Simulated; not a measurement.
# How the atoms sit in Bi₅IO₇

Bi₅IO₇ (space group C2/m, No. 12), with a = 18.330 Å, b = 4.196 Å, c = 13.093 Å and β = 105.1°. The picture shows the structure after relaxing cell and atoms with PBEsol.

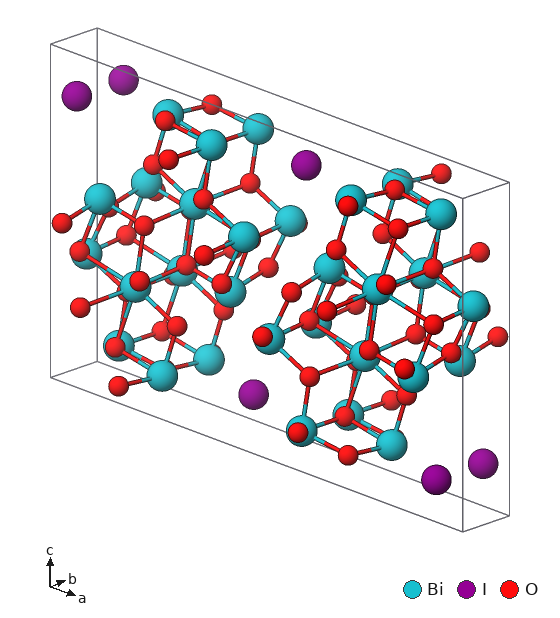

Thin lines mark the conventional cell. Atoms beyond the cell are drawn where they complete the neighbours of those inside.

Of the 20 Bi atoms in the cell, 4 have eight O neighbours, 2.28–2.69 Å away, at the corners of a distorted cube. The other 16 have four O neighbours, 2.09–2.30 Å away.

The conventional cell holds 4 formula units in 972.0 Å³, which makes a density of 8.77 g/cm³. Whether Bi₅IO₇ takes this structure at room conditions isn't tested here.

Measured cost: 15 min on 4 threads of Arm Neoverse V2, shared host (cell relaxation, PBEsol, Bi5IO7, 26 atoms, k-mesh 7×7×2, cutoff 420 eV).
